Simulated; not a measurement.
# GeH4: geometry relaxation

- system: GeH4
- method: RKS PBE0-D4/def2-TZVP

Figures and captions count atoms from 1; the log counts them from 0 in places.

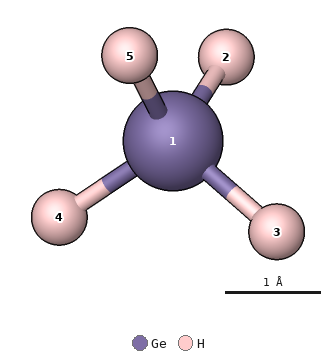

The starting structure (ball-and-stick view, seen at a tilt; atoms are numbered from 1 in the order of the input). Sticks mark near contacts. Bond lengths as drawn: Ge–H 1.53 to 1.54 Å.

## Input
```yaml
crystal:
  periodic: [false, false, false]
  atoms:
    - {symbol: Ge, position_ang: [0.016920, -0.163855, 1.450841]}
    - {symbol: H, position_ang: [-0.151603, -0.928890, 2.770186]}
    - {symbol: H, position_ang: [1.476365, 0.278862, 1.292955]}
    - {symbol: H, position_ang: [-0.902989, 1.062707, 1.443191]}
    - {symbol: H, position_ang: [-0.361998, -1.091263, 0.285340]}
basis:
  gaussian: {orbitals: def2-TZVP}
hamiltonian: {xc: pbe0, dispersion: d4}
relax: {f_tol: 0.005, max_steps: 200}
```

Launched with:
```bash
dft run in.yaml --threads 4 --pin off --events-out ev --progress --plain --max-ram 9574MiB
```

## Output
```
Functional definition: PBE0
  name "PBE0"
  cite "Adamo & Barone, J. Chem. Phys. 110, 6158 (1999) doi:10.1063/1.478522"
  cite "Perdew, Burke & Ernzerhof, Phys. Rev. Lett. 77, 3865 (1996) doi:10.1103/PhysRevLett.77.3865"
  parent pbe
  parameter a = 0.25
  parameter kappa = 0.804
  parameter beta = 0.06672455060314922
  exchange = (1 - a)*pbe_x(kappa = kappa, mu = beta*pi^2/3) + a*exact_x
  correlation = pbe_c(beta = beta)
577 factors; their error is unknown
mean field evaluation 1: about -56575.1723 eV, gradient 1.6e1 eV
mean field evaluation 2: about -56575.3086 eV, gradient 1.4e1 eV
mean field evaluation 4: about -56575.4193 eV, gradient 3.0e-1 eV
mean field evaluation 8: about -56575.6932 eV, gradient 2.0e-4 eV
mean field -56575.69322474 eV, -2079.1183776268 hartree, gradient 7.4e-5 eV, S^2 0.000000; 0 other end points of the search recorded, 0 dependent functions left out
the calculation of the forces begins
reference -56575.69324838 eV, -2079.1183784957 hartree; 18, 18 occupied and 54, 54 virtual orbitals, 577 factors
relax step   1: F+E_penalty+E_count = -56575.72848014 eV  Δ(F+E_penalty+E_count) = +0.000e0 eV  max|allowed force component| = 8.409e-2 eV/Å  Δτ_max = 0.0000 Å  (19 SCF iters, accepted)
these checks for a lower state are left out or cut short: starts, cluster_reference, orbital_swaps, neighbouring_geometries, increment
577 factors; their error is unknown
mean field evaluation 16: about -56575.6935 eV, gradient 4.6e-5 eV
mean field -56575.69350884 eV, -2079.1183880673 hartree, gradient 4.6e-5 eV, S^2 0.000000; 0 other end points of the search recorded, 0 dependent functions left out
the calculation of the forces begins
reference -56575.69353248 eV, -2079.1183889362 hartree; 18, 18 occupied and 54, 54 virtual orbitals, 577 factors
relax step   2: F+E_penalty+E_count = -56575.72876419 eV  Δ(F+E_penalty+E_count) = -2.840e-4 eV  max|allowed force component| = 1.398e-2 eV/Å  Δτ_max = 0.0064 Å  (21 SCF iters, accepted)
these checks for a lower state are left out or cut short: starts, cluster_reference, orbital_swaps, neighbouring_geometries, increment
577 factors; their error is unknown
mean field -56575.69346089 eV, -2079.1183863053 hartree, gradient 4.2e-5 eV, S^2 0.000000; 0 other end points of the search recorded, 0 dependent functions left out
the calculation of the forces begins
reference -56575.69348453 eV, -2079.1183871740 hartree; 18, 18 occupied and 54, 54 virtual orbitals, 577 factors
relax step   3: F+E_penalty+E_count = -56575.72871680 eV  Δ(F+E_penalty+E_count) = +4.739e-5 eV  max|allowed force component| = 2.438e-2 eV/Å  Δτ_max = 0.0032 Å  (17 SCF iters, rejected (line search))
these checks for a lower state are left out or cut short: starts, cluster_reference, orbital_swaps, neighbouring_geometries, increment
577 factors; their error is unknown
mean field -56575.69353504 eV, -2079.1183890304 hartree, gradient 1.6e-5 eV, S^2 0.000000; 0 other end points of the search recorded, 0 dependent functions left out
the calculation of the forces begins
reference -56575.69355869 eV, -2079.1183898993 hartree; 18, 18 occupied and 54, 54 virtual orbitals, 577 factors
relax step   4: F+E_penalty+E_count = -56575.72879041 eV  Δ(F+E_penalty+E_count) = -2.622e-5 eV  max|allowed force component| = 1.771e-3 eV/Å  Δτ_max = 0.0016 Å  (16 SCF iters, accepted)
577 factors; their error is unknown
mean field evaluation 32: about -56575.6935 eV, gradient 1.1e-1 eV
```

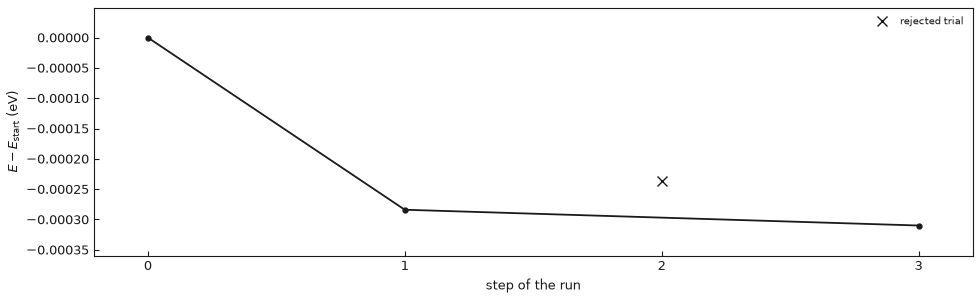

Progress of the relaxation, step by step (the first geometry is step 0 here and step 1 in the log). After 3 geometry steps the energy has fallen by next to nothing (0.0 eV). The largest force component goes from 0.084 to 0.0018 eV/Å. The line search rejected the trial step at point 2 (counted from 0) and went back. Ge1 moves most after the best rigid fit: 0.006 Å. By element the largest moves are Ge 0.006 Å, H 0.005 Å. (Atoms are counted from 1 in the order of the input.)

```
mean field -56575.69353504 eV, -2079.1183890304 hartree, gradient 1.6e-5 eV, S^2 0.000000; 1 other end points of the search recorded, 0 dependent functions left out
the calculation of the forces begins
reference -56575.69355869 eV, -2079.1183898993 hartree; 18, 18 occupied and 54, 54 virtual orbitals, 577 factors
Total energy: -56575.72881405 eV, -2079.1196855099 hartree
Atom 0 at     0.015269    -0.168696     1.448415 Å, force     0.000326     0.000978     0.000401 eV/Å
Atom 1 at    -0.150217    -0.925031     2.773117 Å, force    -0.000450    -0.001225    -0.001081 eV/Å
Atom 2 at     1.474523     0.279777     1.294810 Å, force     0.000737    -0.000194    -0.000592 eV/Å
Atom 3 at    -0.900767     1.062159     1.444801 Å, force    -0.000777     0.000353    -0.000499 eV/Å
Atom 4 at    -0.362113    -1.090648     0.281371 Å, force     0.000163     0.000087     0.001771 eV/Å
Dipole moment:    -0.000061    -0.000184    -0.000077 e Å
```

## Trajectory as extended XYZ (Å, eV, eV/Å), 4 frames, from step=1 to step=4
```
5
Properties=species:S:1:pos:R:3:forces:R:3 step=1 energy=-56575.72848
Ge    0.0169   -0.1639    1.4508   -0.0292  -0.0841  -0.0477
H    -0.1516   -0.9289    2.7702    0.0068   0.0194   0.0123
H     1.4764    0.2789    1.2930    0.0112   0.0152   0.0080
H    -0.9030    1.0627    1.4432    0.0003   0.0188   0.0087
H    -0.3620   -1.0913    0.2853    0.0109   0.0306   0.0187
5
Properties=species:S:1:pos:R:3:forces:R:3 step=2 energy=-56575.72876
Ge    0.0150   -0.1694    1.4481   -0.0014  -0.0040  -0.0027
H    -0.1498   -0.9240    2.7740   -0.0019  -0.0051  -0.0055
H     1.4738    0.2800    1.2953    0.0071  -0.0007  -0.0033
H    -0.9000    1.0618    1.4452   -0.0066   0.0042  -0.0025
H    -0.3623   -1.0908    0.2798    0.0028   0.0056   0.0140
5
Properties=species:S:1:pos:R:3:forces:R:3 step=3 energy=-56575.72872 accepted=F
Ge    0.0153   -0.1685    1.4485    0.0001   0.0002   0.0001
H    -0.1502   -0.9246    2.7716   -0.0028  -0.0128   0.0219
H     1.4732    0.2794    1.2949    0.0244   0.0074  -0.0026
H    -0.9000    1.0611    1.4447   -0.0154   0.0205  -0.0001
H    -0.3617   -1.0898    0.2828   -0.0063  -0.0154  -0.0193
5
Properties=species:S:1:pos:R:3:forces:R:3 step=4 energy=-56575.72879
Ge    0.0153   -0.1687    1.4484    0.0003   0.0010   0.0004
H    -0.1502   -0.9250    2.7731   -0.0004  -0.0012  -0.0011
H     1.4745    0.2798    1.2948    0.0007  -0.0002  -0.0006
H    -0.9008    1.0622    1.4448   -0.0008   0.0004  -0.0005
H    -0.3621   -1.0906    0.2814    0.0002   0.0001   0.0018
```

## Results in brief

- outcome: converged
- total energy: −56575.7288 eV
- mean-field energy: −56575.6936 eV
- dispersion energy: −0.0353 eV
- SCF solution under orbital rotations: stable
- largest force (length of the vector) at the end: 0.002 eV/Å
- dipole moment: 0.00 D
- hardware: 4 threads of Arm Neoverse V2, 23 GiB of memory available, shared host
- wall time: 1.6 s (CPU time 5.1 s)
- peak memory: 0.5 GiB
